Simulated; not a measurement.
# Al2H2 (triplet): PBE, r2SCAN, B97M-V over a scan of the scale of all distances, 6-31G

How well do these functionals follow the top wave-function level for Al2H2 (triplet) over a scan of the scale of all distances?

Program: an electronic-structure code, Gaussian basis. Level of theory: 6-31G, all electrons in the functionals. These are calculated values, not measurements.

The runs, in order: PBE, r2SCAN, B97M-V, at 0.882; 1.000; 1.138; 1.305; 1.517; 1.775; 1.987; 2.437 (not every functional at every point).

15 further runs of the same task are left out: 13 that didn't finish, 2 set aside as unsound or not needed.

## (1) What is computed

The geometry derives from a PBE0/def2-TZVP stationary point (not a proven minimum). All distances are scaled together.

4 atoms, charge 0, spin multiplicity 3.

Atoms are counted from 1 here; the program's logs count them from 0.

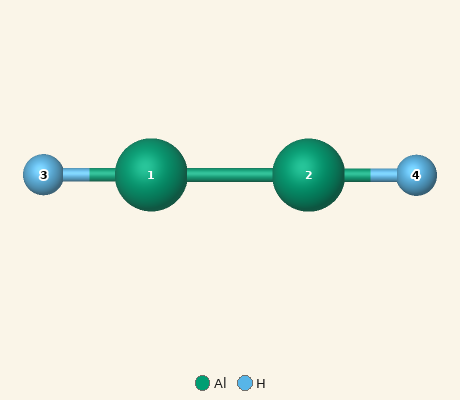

The geometry (aluminium teal, hydrogen blue); atoms are numbered from 1 in the order of the file.

No dispersion term is added; B97M-V holds VV10 nonlocal correlation.

The geometry shown and the zero of energy belong to the point 1.000. The yardstick, FCI, and other wave-function levels (R restricted, U unrestricted, valence and pair active spaces) come from earlier runs.

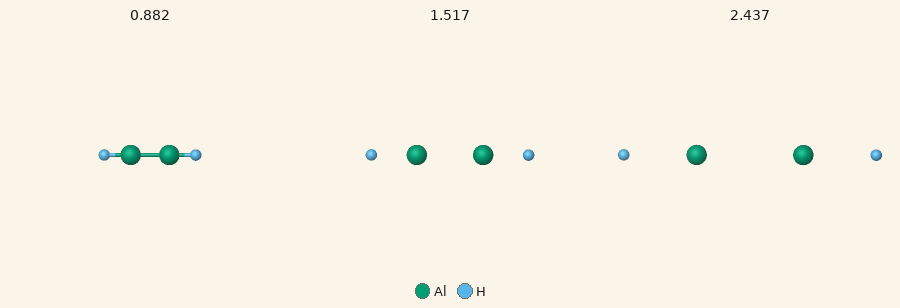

Three points of the scan; sticks are drawn by distance.

## (2) PBE, 0.882

Input file in.yaml:

```yaml
crystal:
  periodic: [false, false, false]
  atoms:
    - {symbol: Al, position_ang: [0.000000, 0.000000, 1.014305]}
    - {symbol: Al, position_ang: [0.000000, 0.000000, -1.014305]}
    - {symbol: H, position_ang: [0.000000, 0.000000, 2.403052]}
    - {symbol: H, position_ang: [0.000000, 0.000000, -2.403052]}
basis:
  gaussian: {orbitals: 6-31G}
magnetization: {spin_polarized: true, initial_magnetization: 2}
hamiltonian: {xc: {name: PBE}}
output: {orbitals: {seedname: orbitals}}
```

Command:

```console
dft run in.yaml --threads 1 --pin off --events-out ev --progress --plain --max-ram 2393MiB
```

What it wrote (excerpt; [...] marks lines left out):

```text
Functional definition: PBE
  name "PBE"
  cite "Perdew, Burke & Ernzerhof, Phys. Rev. Lett. 77, 3865 (1996) doi:10.1103/PhysRevLett.77.3865"
  parent pbe
[...]
340 factors; integrals over basis functions are off by at most 1.1e-4 eV
[...]
mean field -13213.29012725 eV, -485.5794558868 hartree, gradient 7.8e-6 eV, S^2 2.005104; 0 other end points of the search recorded, 0 dependent functions left out
reference -13213.29017244 eV, -485.5794575473 hartree; 15, 13 occupied and 15, 17 virtual orbitals, 340 factors
Total energy: -13213.29017244 eV, -485.5794575473 hartree
```

It took 0.87 s on 1 thread of Arm Neoverse V1, shared host.

From the report: ⟨S²⟩ of the determinant 2.005 (pure triplet: 2.00).

## (3) PBE, 1.000

Input file in.yaml:

```yaml
crystal:
  periodic: [false, false, false]
  atoms:
    - {symbol: Al, position_ang: [0.000000, 0.000000, 1.150006]}
    - {symbol: Al, position_ang: [0.000000, 0.000000, -1.150006]}
    - {symbol: H, position_ang: [0.000000, 0.000000, 2.724549]}
    - {symbol: H, position_ang: [0.000000, 0.000000, -2.724549]}
basis:
  gaussian: {orbitals: 6-31G}
magnetization: {spin_polarized: true, initial_magnetization: 2}
hamiltonian: {xc: {name: PBE}}
output: {orbitals: {seedname: orbitals}}
```

The command is unchanged.

What it wrote (excerpt; [...] marks lines left out):

```text
Functional definition: PBE
  name "PBE"
  cite "Perdew, Burke & Ernzerhof, Phys. Rev. Lett. 77, 3865 (1996) doi:10.1103/PhysRevLett.77.3865"
  parent pbe
[...]
340 factors; integrals over basis functions are off by at most 1.3e-4 eV
[...]
mean field -13214.88350690 eV, -485.6380115087 hartree, gradient 1.3e-5 eV, S^2 2.007776; 0 other end points of the search recorded, 0 dependent functions left out
reference -13214.88355367 eV, -485.6380132277 hartree; 15, 13 occupied and 15, 17 virtual orbitals, 340 factors
Total energy: -13214.88355367 eV, -485.6380132277 hartree
```

It took 0.87 s on 1 thread of Arm Neoverse V1, shared host.

From the report: ⟨S²⟩ of the determinant 2.008 (pure triplet: 2.00).

## (4) PBE, 1.138

Input file in.yaml:

```yaml
crystal:
  periodic: [false, false, false]
  atoms:
    - {symbol: Al, position_ang: [0.000000, 0.000000, 1.308707]}
    - {symbol: Al, position_ang: [0.000000, 0.000000, -1.308707]}
    - {symbol: H, position_ang: [0.000000, 0.000000, 3.100537]}
    - {symbol: H, position_ang: [0.000000, 0.000000, -3.100537]}
basis:
  gaussian: {orbitals: 6-31G}
magnetization: {spin_polarized: true, initial_magnetization: 2}
hamiltonian: {xc: {name: PBE}}
output: {orbitals: {seedname: orbitals}}
```

Launched as before.

What it wrote (excerpt; [...] marks lines left out):

```text
Functional definition: PBE
  name "PBE"
  cite "Perdew, Burke & Ernzerhof, Phys. Rev. Lett. 77, 3865 (1996) doi:10.1103/PhysRevLett.77.3865"
  parent pbe
[...]
340 factors; integrals over basis functions are off by at most 1.4e-4 eV
[...]
mean field -13214.26796461 eV, -485.6153907470 hartree, gradient 1.7e-5 eV, S^2 2.013856; 4 other end points of the search recorded, 0 dependent functions left out
reference -13214.26801060 eV, -485.6153924370 hartree; 15, 13 occupied and 15, 17 virtual orbitals, 340 factors
Total energy: -13214.26801060 eV, -485.6153924370 hartree
```

Run time: 2.2 s. Hardware: 1 thread of Arm Neoverse V1, shared host.

From the report: ⟨S²⟩ of the determinant 2.014 (pure triplet: 2.00).

From 1.000: +59.4 kJ/mol.

## (5) PBE, 1.305

Input file in.yaml:

```yaml
crystal:
  periodic: [false, false, false]
  atoms:
    - {symbol: Al, position_ang: [0.000000, 0.000000, 1.500758]}
    - {symbol: Al, position_ang: [0.000000, 0.000000, -1.500758]}
    - {symbol: H, position_ang: [0.000000, 0.000000, 3.555536]}
    - {symbol: H, position_ang: [0.000000, 0.000000, -3.555536]}
basis:
  gaussian: {orbitals: 6-31G}
magnetization: {spin_polarized: true, initial_magnetization: 2}
hamiltonian: {xc: {name: PBE}}
output: {orbitals: {seedname: orbitals}}
```

Launched as before.

What it wrote (excerpt; [...] marks lines left out):

```text
Functional definition: PBE
  name "PBE"
  cite "Perdew, Burke & Ernzerhof, Phys. Rev. Lett. 77, 3865 (1996) doi:10.1103/PhysRevLett.77.3865"
  parent pbe
[...]
340 factors; integrals over basis functions are off by at most 1.2e-4 eV
[...]
mean field -13213.13492173 eV, -485.5737521889 hartree, gradient 6.1e-6 eV, S^2 2.008550; 6 other end points of the search recorded, 0 dependent functions left out
reference -13213.13496751 eV, -485.5737538714 hartree; 15, 13 occupied and 15, 17 virtual orbitals, 340 factors
Total energy: -13213.13496751 eV, -485.5737538714 hartree
```

Wall time 2.6 s (1 thread of Arm Neoverse V1, shared host).

From the report: ⟨S²⟩ of the determinant 2.009 (pure triplet: 2.00).

From 1.000: +168.7 kJ/mol.

## (6) PBE, 1.517

Input file in.yaml:

```yaml
crystal:
  periodic: [false, false, false]
  atoms:
    - {symbol: Al, position_ang: [0.000000, 0.000000, 1.744559]}
    - {symbol: Al, position_ang: [0.000000, 0.000000, -1.744559]}
    - {symbol: H, position_ang: [0.000000, 0.000000, 4.133141]}
    - {symbol: H, position_ang: [0.000000, 0.000000, -4.133141]}
basis:
  gaussian: {orbitals: 6-31G}
magnetization: {spin_polarized: true, initial_magnetization: 2}
hamiltonian: {xc: {name: PBE}}
output: {orbitals: {seedname: orbitals}}
```

The command is unchanged.

What it wrote (excerpt; [...] marks lines left out):

```text
Functional definition: PBE
  name "PBE"
  cite "Perdew, Burke & Ernzerhof, Phys. Rev. Lett. 77, 3865 (1996) doi:10.1103/PhysRevLett.77.3865"
  parent pbe
[...]
340 factors; integrals over basis functions are off by at most 1.3e-4 eV
[...]
mean field -13211.77620643 eV, -485.5238203227 hartree, gradient 3.6e-5 eV, S^2 2.033548; 11 other end points of the search recorded, 0 dependent functions left out
reference -13211.77625101 eV, -485.5238219611 hartree; 15, 13 occupied and 15, 17 virtual orbitals, 340 factors
Total energy: -13211.77625101 eV, -485.5238219611 hartree
```

It took 3.9 s on 1 thread of Arm Neoverse V1, shared host.

From the report: ⟨S²⟩ of the determinant 2.034 (pure triplet: 2.00).

From 1.000: +299.8 kJ/mol.

## (7) PBE, 1.775

Input file in.yaml:

```yaml
crystal:
  periodic: [false, false, false]
  atoms:
    - {symbol: Al, position_ang: [0.000000, 0.000000, 2.041261]}
    - {symbol: Al, position_ang: [0.000000, 0.000000, -2.041261]}
    - {symbol: H, position_ang: [0.000000, 0.000000, 4.836074]}
    - {symbol: H, position_ang: [0.000000, 0.000000, -4.836074]}
basis:
  gaussian: {orbitals: 6-31G}
magnetization: {spin_polarized: true, initial_magnetization: 2}
hamiltonian: {xc: {name: PBE}}
output: {orbitals: {seedname: orbitals}}
```

Launched as before.

What it wrote (excerpt; [...] marks lines left out):

```text
Functional definition: PBE
  name "PBE"
  cite "Perdew, Burke & Ernzerhof, Phys. Rev. Lett. 77, 3865 (1996) doi:10.1103/PhysRevLett.77.3865"
  parent pbe
[...]
340 factors; integrals over basis functions are off by at most 2.2e-4 eV
[...]
mean field -13210.43125882 eV, -485.4743944098 hartree, gradient 1.5e-6 eV, S^2 2.118103; 11 other end points of the search recorded, 0 dependent functions left out
reference -13210.43130192 eV, -485.4743959937 hartree; 15, 13 occupied and 15, 17 virtual orbitals, 340 factors
Total energy: -13210.43130192 eV, -485.4743959937 hartree
```

Wall time 7 s (1 thread of Arm Neoverse V1, shared host).

From the report: ⟨S²⟩ of the determinant 2.118 (pure triplet: 2.00).

From 1.000: +429.6 kJ/mol.

## (8) PBE, 1.987

Input file in.yaml:

```yaml
crystal:
  periodic: [false, false, false]
  atoms:
    - {symbol: Al, position_ang: [0.000000, 0.000000, 2.285062]}
    - {symbol: Al, position_ang: [0.000000, 0.000000, -2.285062]}
    - {symbol: H, position_ang: [0.000000, 0.000000, 5.413679]}
    - {symbol: H, position_ang: [0.000000, 0.000000, -5.413679]}
basis:
  gaussian: {orbitals: 6-31G}
magnetization: {spin_polarized: true, initial_magnetization: 2}
hamiltonian: {xc: {name: PBE}}
output: {orbitals: {seedname: orbitals}}
```

The command is unchanged.

What it wrote (excerpt; [...] marks lines left out):

```text
Functional definition: PBE
  name "PBE"
  cite "Perdew, Burke & Ernzerhof, Phys. Rev. Lett. 77, 3865 (1996) doi:10.1103/PhysRevLett.77.3865"
  parent pbe
[...]
340 factors; integrals over basis functions are off by at most 3.0e-4 eV
[...]
mean field -13209.68547107 eV, -485.4469872153 hartree, gradient 3.2e-7 eV, S^2 2.261683; 15 other end points of the search recorded, 0 dependent functions left out
reference -13209.68551464 eV, -485.4469888167 hartree; 15, 13 occupied and 15, 17 virtual orbitals, 340 factors
Total energy: -13209.68551464 eV, -485.4469888167 hartree
```

It took 12 s on 1 thread of Arm Neoverse V1, shared host.

From the report: ⟨S²⟩ of the determinant 2.262 (pure triplet: 2.00).

From 1.000: +501.5 kJ/mol.

## (9) PBE, 2.437

Input file in.yaml:

```yaml
crystal:
  periodic: [false, false, false]
  atoms:
    - {symbol: Al, position_ang: [0.000000, 0.000000, 2.802565]}
    - {symbol: Al, position_ang: [0.000000, 0.000000, -2.802565]}
    - {symbol: H, position_ang: [0.000000, 0.000000, 6.639726]}
    - {symbol: H, position_ang: [0.000000, 0.000000, -6.639726]}
basis:
  gaussian: {orbitals: 6-31G}
magnetization: {spin_polarized: true, initial_magnetization: 2}
hamiltonian: {xc: {name: PBE}}
output: {orbitals: {seedname: orbitals}}
```

Launched as before.

What it wrote (excerpt; [...] marks lines left out):

```text
Functional definition: PBE
  name "PBE"
  cite "Perdew, Burke & Ernzerhof, Phys. Rev. Lett. 77, 3865 (1996) doi:10.1103/PhysRevLett.77.3865"
  parent pbe
[...]
342 factors; integrals over basis functions are off by at most 1.9e-4 eV
[...]
mean field -13208.89327717 eV, -485.4178746266 hartree, gradient 2.3e-6 eV, S^2 2.745149; 33 other end points of the search recorded, 0 dependent functions left out
reference -13208.89333063 eV, -485.4178765913 hartree; 15, 13 occupied and 15, 17 virtual orbitals, 342 factors
Total energy: -13208.89333063 eV, -485.4178765913 hartree
```

It took 25 s on 1 thread of Arm Neoverse V1, shared host.

From the report: ⟨S²⟩ of the determinant 2.745 (pure triplet: 2.00). The determinant is far from a pure spin state, so its energy mixes those of several spin states (harmless only where they are near-degenerate, as at dissociation).

From 1.000: +578.0 kJ/mol.

## (10) r2SCAN, 0.882

Input file in.yaml:

```yaml
crystal:
  periodic: [false, false, false]
  atoms:
    - {symbol: Al, position_ang: [0.000000, 0.000000, 1.014305]}
    - {symbol: Al, position_ang: [0.000000, 0.000000, -1.014305]}
    - {symbol: H, position_ang: [0.000000, 0.000000, 2.403052]}
    - {symbol: H, position_ang: [0.000000, 0.000000, -2.403052]}
basis:
  gaussian: {orbitals: 6-31G}
magnetization: {spin_polarized: true, initial_magnetization: 2}
hamiltonian: {xc: {name: r2SCAN}}
output: {forces: true}
```

The command is unchanged.

What it wrote:

```text
Functional definition: r2SCAN
  name "r2SCAN"
  cite "Furness, Kaplan, Ning, Perdew & Sun, J. Phys. Chem. Lett. 11, 8208 (2020) doi:10.1021/acs.jpclett.0c02405"
  cite "Furness, Kaplan, Ning, Perdew & Sun, J. Phys. Chem. Lett. 11, 9248 (2020) doi:10.1021/acs.jpclett.0c03077"
  parent r2scan
  parameter k0 = 0.174
  parameter k1 = 0.065
  parameter a1 = 4.9479
  exchange = r2scan_x(k0 = k0, k1 = k1, a1 = a1)
  correlation = r2scan_c
340 factors; integrals over basis functions are off by at most 1.1e-4 eV
mean field evaluation 1: about -13218.8452 eV, gradient 7.0e0 eV
mean field evaluation 2: about -13219.2942 eV, gradient 2.9e0 eV
mean field evaluation 4: about -13219.3749 eV, gradient 1.7e-1 eV
mean field evaluation 8: about -13219.3724 eV, gradient 3.8e-3 eV
mean field -13219.37242232 eV, -485.8029761078 hartree, gradient 5.4e-5 eV, S^2 2.012702; 0 other end points of the search recorded, 0 dependent functions left out
the calculation of the forces begins
reference -13219.37244069 eV, -485.8029767830 hartree; 15, 13 occupied and 15, 17 virtual orbitals, 340 factors
Total energy: -13219.37244069 eV, -485.8029767830 hartree
Atom 0 at     0.000000     0.000000     1.014305 Å, force    -0.000000    -0.000000     2.142130 eV/Å
Atom 1 at     0.000000     0.000000    -1.014305 Å, force    -0.000000    -0.000000    -2.142130 eV/Å
Atom 2 at     0.000000     0.000000     2.403052 Å, force     0.000000     0.000000     4.085140 eV/Å
Atom 3 at     0.000000     0.000000    -2.403052 Å, force     0.000000     0.000000    -4.085140 eV/Å
Dipole moment:    -0.000000    -0.000000    -0.000000 e Å
```

Run time: 2.6 s. Hardware: 1 thread of Arm Neoverse V1, shared host.

From the report: ⟨S²⟩ of the determinant 2.013 (pure triplet: 2.00).

## (11) r2SCAN, 1.000

Input file in.yaml:

```yaml
crystal:
  periodic: [false, false, false]
  atoms:
    - {symbol: Al, position_ang: [0.000000, 0.000000, 1.150006]}
    - {symbol: Al, position_ang: [0.000000, 0.000000, -1.150006]}
    - {symbol: H, position_ang: [0.000000, 0.000000, 2.724549]}
    - {symbol: H, position_ang: [0.000000, 0.000000, -2.724549]}
basis:
  gaussian: {orbitals: 6-31G}
magnetization: {spin_polarized: true, initial_magnetization: 2}
hamiltonian: {xc: {name: r2SCAN}}
output: {forces: true}
```

Same command.

What it wrote:

```text
Functional definition: r2SCAN
  name "r2SCAN"
  cite "Furness, Kaplan, Ning, Perdew & Sun, J. Phys. Chem. Lett. 11, 8208 (2020) doi:10.1021/acs.jpclett.0c02405"
  cite "Furness, Kaplan, Ning, Perdew & Sun, J. Phys. Chem. Lett. 11, 9248 (2020) doi:10.1021/acs.jpclett.0c03077"
  parent r2scan
  parameter k0 = 0.174
  parameter k1 = 0.065
  parameter a1 = 4.9479
  exchange = r2scan_x(k0 = k0, k1 = k1, a1 = a1)
  correlation = r2scan_c
340 factors; integrals over basis functions are off by at most 1.3e-4 eV
mean field evaluation 1: about -13220.5047 eV, gradient 5.7e0 eV
mean field evaluation 2: about -13220.7985 eV, gradient 3.1e0 eV
mean field evaluation 4: about -13220.9055 eV, gradient 2.0e-1 eV
mean field evaluation 8: about -13220.9040 eV, gradient 5.8e-3 eV
mean field -13220.90400679 eV, -485.8592607990 hartree, gradient 9.0e-6 eV, S^2 2.018667; 0 other end points of the search recorded, 0 dependent functions left out
the calculation of the forces begins
reference -13220.90402509 eV, -485.8592614714 hartree; 15, 13 occupied and 15, 17 virtual orbitals, 340 factors
Total energy: -13220.90402509 eV, -485.8592614714 hartree
Atom 0 at     0.000000     0.000000     1.150006 Å, force    -0.000000     0.000000     0.286294 eV/Å
Atom 1 at     0.000000     0.000000    -1.150006 Å, force     0.000000    -0.000000    -0.286294 eV/Å
Atom 2 at     0.000000     0.000000     2.724549 Å, force     0.000000    -0.000000     0.233906 eV/Å
Atom 3 at     0.000000     0.000000    -2.724549 Å, force    -0.000000     0.000000    -0.233906 eV/Å
Dipole moment:     0.000000     0.000000    -0.000000 e Å
```

Run time: 2.7 s. Hardware: 1 thread of Arm Neoverse V1, shared host.

From the report: ⟨S²⟩ of the determinant 2.019 (pure triplet: 2.00).

[end of part 1 of 3]
